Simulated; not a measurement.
# Na3Al: a listed cell, distorted in several ways

How do energy, forces, pressure and gap of Na3Al change under moves of single atoms, further strains and shifts, distortions that keep the symmetry? Each case is one self-consistent run.

Computed with an electronic-structure code (DFT PBE, scalar-relativistic, plane waves, PAW, unless a step's input says otherwise).

**1. Starting point**

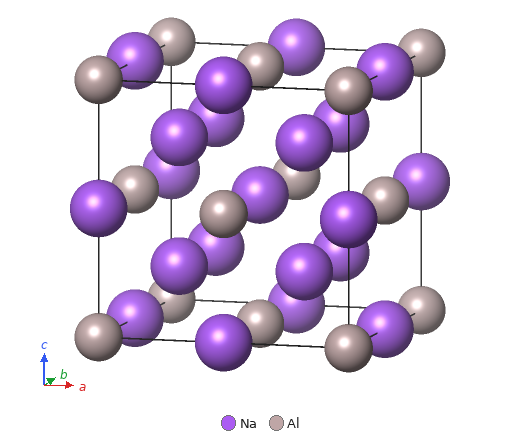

The starting structure, seen slightly off an axis (sodium purple, aluminium light grey). Atoms on the faces are drawn again on the opposite ones. The cell drawn here is the conventional one.

As a file:

```
Na Al
1.0
     0.00000    3.83300    3.83300
     3.83300    0.00000    3.83300
     3.83300    3.83300    0.00000
Na Al
3 1
Direct
  0.25000 0.25000 0.25000
  0.75000 0.75000 0.75000
  0.50000 0.50000 0.50000
  0.00000 0.00000 0.00000
```

The structure comes from the Materials Project (structure only).

**2. A distortion that keeps the symmetry**

Against the listed cell: strain xx, yy, zz, yz, xz, xy = -2.5, -2.5, -2.5, +0.0, +0.0, +0.0 %.

Contents of input.yaml:

```yaml
crystal:
  lattice:
    - [0.0, 3.738098821, 3.738098821]
    - [3.738098821, 0.0, 3.738098821]
    - [3.738098821, 3.738098821, 0.0]
  atoms:
    - { symbol: Na, position: [0.25, 0.25, 0.25] }
    - { symbol: Na, position: [0.75, 0.75, 0.75] }
    - { symbol: Na, position: [0.5, 0.5, 0.5] }
    - { symbol: Al, position: [0.0, 0.0, 0.0] }
basis:
  ecutwfc: 420
kpoints:
  mp_grid: { grid: [10, 10, 10] }
hamiltonian:
  xc: pbe
scf:
  occupations: { method: gaussian, width: 0.1 }
output:
  forces: true
  stress: true
  eigenvalues: true
  populations: true
```

Started as:

```bash
$ dft run input.yaml --threads 1 --pin off --max-ram 1331MiB --backend cpu --events-out ev --progress --plain --runs-dir out
```

Output, cut to the lines that bear on the results:

```text
Warning: RAYON_NUM_THREADS=1 ignored (pool sized by the plan → 1); use --threads N
[...]
Pseudopotentials: kind: paw
Pseudopotential: Na, paw, valence charge 9, recommended cutoff 420 eV (normal), Na.paw
Pseudopotential: Al, paw, valence charge 3, recommended cutoff 420 eV (normal), Al.paw
Functional definition: PBE
[...]
Crystal: 4 atoms, lattice volume = 104.468 Å³
Basis set: ecut = 420 eV, 2085 PW (Γ), exchange–correlation on 72×72×72 points (8 copies of the dense FFT grid, shifted against one another)
Bands: 19, of which v1, the nominal top of the filled ones, is band 15 counted from 1 (14 counted from 0)
Symmetry: 48 space group operations
Space group: Fm-3m (ITA 225), of the structure as read, at distance tolerance 4.7e-5 Å
k-points: 47 of 1000
[...]
SCF iter   1: F=—  HF=-4996.045935 eV  |F-HF|=—  |Δ(HF+E_count)|=         —  Δρ=8.51e-4  dr2=8.82e-4  ethr=1.77e-3  ⟨swp⟩=5.5  Hψ=4021  notcnv=0
[...]
SCF iter   7: F=-4996.044979 eV  HF=-4996.044979 eV  |F-HF|=5.10e-8  |Δ(HF+E_count)|=   1.94e-8  Δρ=8.44e-6  dr2=4.07e-8  ethr=3.33e-10  ⟨swp⟩=5.0  Hψ=2974  notcnv=0
[...]
SCF converged after 7 iterations
Free energy (F): -4996.044979 eV
[...]
E sigma→0 (E₀):  -4996.039330 eV
Entropy (-TS):   -0.011297 eV (-2.824 meV/atom)
Fermi energy:    3.263671 eV
[...]
--- Forces (eV/Å), atoms counted from 1 ---
  atom   1  Na     0.00000000     0.00000000     0.00000000
  atom   2  Na     0.00000000    -0.00000000    -0.00000000
  atom   3  Na     0.00000000     0.00000000     0.00000000
  atom   4  Al    -0.00000000     0.00000000    -0.00000000
[...]
--- Stress (GPa, compression-positive) ---
        1.414847       0.000000      -0.000000
        0.000000       1.414847      -0.000000
        0.000000      -0.000000       1.414847
  P = ⅓ Tr σ = 1.4148 GPa (14.148 kbar)
--- Band table (eV; the first three rows and the last of 47) ---
  k-point 0: bands = ["-49.4769", "-49.0102", "-49.0084", "-21.4028", "-21.4028", "-21.4028", "-20.9461", "-20.9461", "-20.9461", "-20.9281", "-20.9281", "-20.9281", "-2.3425", "4.4089", "4.4089", "4.4089", "5.2297", "6.6235", "6.6235"]
[...]
--- Löwdin populations: 4 sites ---
  site symbol       q [e]
     0     Na      8.5413
     1     Na      8.5413
     2     Na      8.5551
     3     Al      4.2669
  spilling = 0.003181 (of n_electrons = 30.000000)
```

Run time: 11 s. Hardware: 1 thread of an x86-64 CPU, shared host; peak memory 0.38 GiB.

Per atom:

```
atom  Löwdin electrons
 Na1              8.54
 Na2              8.54
 Na3              8.55
 Al4              4.27
```

**3. Changing settings: ecutrho_ratio 8**

input.yaml: that of step 2 with these lines changed.

```diff
@@ -12,2 +12,3 @@
   ecutwfc: 420
+  ecutrho_ratio: 8
 kpoints:
@@ -20,4 +21,3 @@
   forces: true
+  eigenvalues: true
   stress: true
-  eigenvalues: true
-  populations: true
```

Started as:

```bash
$ dft run input.yaml --threads 1 --pin off --max-ram 1331MiB --backend cpu --events-out ev --progress --plain --runs-dir out
```

Output, cut to the lines that bear on the results:

```text
Warning: RAYON_NUM_THREADS=1 ignored (pool sized by the plan → 1); use --threads N
[...]
[... 4 set-up lines as earlier in the session ...]
[...]
Crystal: 4 atoms, lattice volume = 104.468 Å³
Basis set: ecut = 420 eV, 2085 PW (Γ), exchange–correlation on 100×100×100 points (8 copies of the dense FFT grid, shifted against one another)
Bands: 19, of which v1, the nominal top of the filled ones, is band 15 counted from 1 (14 counted from 0)
[... 2 set-up lines as earlier in the session ...]
k-points: 47 of 1000
[...]
SCF iter   1: F=—  HF=-4996.045968 eV  |F-HF|=—  |Δ(HF+E_count)|=         —  Δρ=8.62e-4  dr2=8.82e-4  ethr=1.77e-3  ⟨swp⟩=5.5  Hψ=4036  notcnv=0
[...]
SCF converged after 7 iterations
Free energy (F): -4996.044963 eV
[...]
E sigma→0 (E₀):  -4996.039315 eV
Entropy (-TS):   -0.011297 eV (-2.824 meV/atom)
Fermi energy:    3.263676 eV
[...]
--- Forces (eV/Å), atoms counted from 1 ---
  atom   1  Na     0.00000000     0.00000000     0.00000000
  atom   2  Na     0.00000000    -0.00000000    -0.00000000
  atom   3  Na     0.00000000    -0.00000000    -0.00000000
  atom   4  Al    -0.00000000     0.00000000     0.00000000
[...]
--- Stress (GPa, compression-positive) ---
        1.414891       0.000000       0.000000
        0.000000       1.414891       0.000000
       -0.000000       0.000000       1.414891
  P = ⅓ Tr σ = 1.4149 GPa (14.149 kbar)
--- Band table (eV; the first three rows and the last of 47) ---
  k-point 0: bands = ["-49.4769", "-49.0102", "-49.0084", "-21.4028", "-21.4028", "-21.4028", "-20.9461", "-20.9461", "-20.9461", "-20.9281", "-20.9281", "-20.9281", "-2.3425", "4.4089", "4.4089", "4.4089", "5.2297", "6.6235", "6.6235"]
[...]
```

It took 9.3 s on 1 thread of an x86-64 CPU, shared host; peak memory 0.47 GiB.

```
    run     ending  energy change  pressure (GPa)  gap (eV)  force (eV/Å)  cycles   time
 step 2  converged              0             1.4      0.00          0.00       7   11 s
variant  converged   0.0 meV/atom             1.4      0.00          0.00       7  9.3 s
```

Changing the numerical grids hardly moves the energy: 0.0 meV/atom.

**4. A change within a subgroup**

What differs from the listed cell: strain xx, yy, zz, yz, xz, xy = -3.1, +1.3, -6.3, -1.5, +0.8, +0.4 %; atoms moved by 0.06 Å root mean square, at most 0.08 Å.

Contents of input.yaml:

```yaml
crystal:
  lattice:
    - [0.0466093286, 3.8240347706, 3.5337613777]
    - [3.7444999376, -0.0435429254, 3.6239136318]
    - [3.7273280797, 3.8970151668, -0.0263710675]
  atoms:
    - { symbol: Na, position: [0.255707012, 0.252748497, 0.2407422481] }
    - { symbol: Na, position: [0.7445225729, 0.7413527353, 0.7493699459] }
    - { symbol: Na, position: [0.5030615674, 0.4921901986, 0.5058009332] }
    - { symbol: Al, position: [-0.0032898479, 0.0137072646, 0.0040855684] }
basis:
  ecutwfc: 420
kpoints:
  mp_grid: { grid: [10, 8, 8] }
hamiltonian:
  xc: pbe
scf:
  occupations: { method: gaussian, width: 0.1 }
output:
  forces: true
  stress: true
  eigenvalues: true
```

Started as:

```bash
$ dft run input.yaml --threads 1 --pin off --max-ram 1331MiB --backend cpu --events-out ev --progress --plain --runs-dir out
```

Output, cut to the lines that bear on the results:

```text
Warning: RAYON_NUM_THREADS=1 ignored (pool sized by the plan → 1); use --threads N
[...]
[... 4 set-up lines as earlier in the session ...]
[...]
Crystal: 4 atoms, lattice volume = 103.512 Å³
Basis set: ecut = 420 eV, 2015 PW (Γ), exchange–correlation on 72×72×80 points (8 copies of the dense FFT grid, shifted against one another)
Bands: 19, of which v1, the nominal top of the filled ones, is band 15 counted from 1 (14 counted from 0)
Symmetry: 1 space group operations
Space group: P1 (ITA 1), of the structure as read, at distance tolerance 4.7e-5 Å
k-points: 324 of 640 (time reversal used)
[...]
SCF converged after 7 iterations
Free energy (F): -4996.011569 eV
[...]
E sigma→0 (E₀):  -4996.005677 eV
Entropy (-TS):   -0.011785 eV (-2.946 meV/atom)
Fermi energy:    3.353105 eV
[...]
--- Forces (eV/Å), atoms counted from 1 ---
  atom   1  Na     0.08230478     0.04494386    -0.05693203
  atom   2  Na     0.10017343     0.05547987     0.12121373
  atom   3  Na    -0.02370986    -0.07213343     0.01748660
  atom   4  Al    -0.15877049    -0.02829165    -0.08176865
[...]
--- Stress (GPa, compression-positive) ---
        1.566417      -0.129267      -0.201295
       -0.129267       1.655742       0.509679
       -0.201295       0.509679       1.758005
  P = ⅓ Tr σ = 1.6601 GPa (16.601 kbar)
--- Band table (eV; the first three rows and the last of 324) ---
  k-point 0: bands = ["-49.4106", "-48.9595", "-48.9571", "-21.3472", "-21.3370", "-21.3274", "-20.9065", "-20.8957", "-20.8868", "-20.8803", "-20.8767", "-20.8724", "-2.3130", "4.3743", "4.4836", "4.5489", "5.2958", "6.5677", "6.6889"]
[...]
```

Wall time 84 s (1 thread of an x86-64 CPU, shared host); peak memory 0.83 GiB.

**5. A distortion that keeps the symmetry**

What differs from the listed cell: strain xx, yy, zz, yz, xz, xy = +4.0, +4.0, +4.0, +0.0, +0.0, +0.0 %.

Contents of input.yaml:

```yaml
crystal:
  lattice:
    - [0.0, 3.9864008201, 3.9864008201]
    - [3.9864008201, 0.0, 3.9864008201]
    - [3.9864008201, 3.9864008201, 0.0]
  atoms:
    - { symbol: Na, position: [0.25, 0.25, 0.25] }
    - { symbol: Na, position: [0.75, 0.75, 0.75] }
    - { symbol: Na, position: [0.5, 0.5, 0.5] }
    - { symbol: Al, position: [0.0, 0.0, 0.0] }
basis:
  ecutwfc: 420
kpoints:
  mp_grid: { grid: [10, 10, 10] }
hamiltonian:
  xc: pbe
scf:
  occupations: { method: gaussian, width: 0.1 }
output:
  forces: true
  stress: true
  eigenvalues: true
```

Started as:

```bash
$ dft run input.yaml --threads 1 --pin off --max-ram 1331MiB --backend cpu --events-out ev --progress --plain --runs-dir out
```

Output, cut to the lines that bear on the results:

```text
Warning: RAYON_NUM_THREADS=1 ignored (pool sized by the plan → 1); use --threads N
[...]
[... 4 set-up lines as earlier in the session ...]
[...]
Crystal: 4 atoms, lattice volume = 126.699 Å³
Basis set: ecut = 420 eV, 2445 PW (Γ), exchange–correlation on 80×80×80 points (8 copies of the dense FFT grid, shifted against one another)
Bands: 19, of which v1, the nominal top of the filled ones, is band 15 counted from 1 (14 counted from 0)
[... 1 set-up line as earlier in the session ...]
Space group: Fm-3m (ITA 225), of the structure as read, at distance tolerance 5.0e-5 Å
k-points: 47 of 1000
[...]
SCF iter   1: F=—  HF=-4996.019492 eV  |F-HF|=—  |Δ(HF+E_count)|=         —  Δρ=7.72e-4  dr2=7.70e-4  ethr=1.77e-3  ⟨swp⟩=5.7  Hψ=4077  notcnv=0
[...]
SCF converged after 7 iterations
Free energy (F): -4996.018746 eV
[...]
E sigma→0 (E₀):  -4996.012859 eV
Entropy (-TS):   -0.011774 eV (-2.943 meV/atom)
Fermi energy:    2.245510 eV
[...]
--- Forces (eV/Å), atoms counted from 1 ---
  atom   1  Na     0.00000000     0.00000000    -0.00000000
  atom   2  Na    -0.00000000    -0.00000000    -0.00000000
  atom   3  Na     0.00000000    -0.00000000     0.00000000
  atom   4  Al    -0.00000000     0.00000000    -0.00000000
[...]
--- Stress (GPa, compression-positive) ---
       -1.336446       0.000000      -0.000000
        0.000000      -1.336446       0.000000
       -0.000000       0.000000      -1.336446
  P = ⅓ Tr σ = -1.3364 GPa (-13.364 kbar)
--- Band table (eV; the first three rows and the last of 47) ---
  k-point 0: bands = ["-50.6595", "-50.2449", "-50.2442", "-22.5798", "-22.5798", "-22.5798", "-22.1707", "-22.1707", "-22.1707", "-22.1622", "-22.1622", "-22.1622", "-2.9290", "3.2507", "3.2507", "3.2507", "3.2968", "5.3150", "5.3150"]
[...]
```

Wall time 10 s (1 thread of an x86-64 CPU, shared host); peak memory 0.42 GiB.

(Part 1 of 2 ends here.)
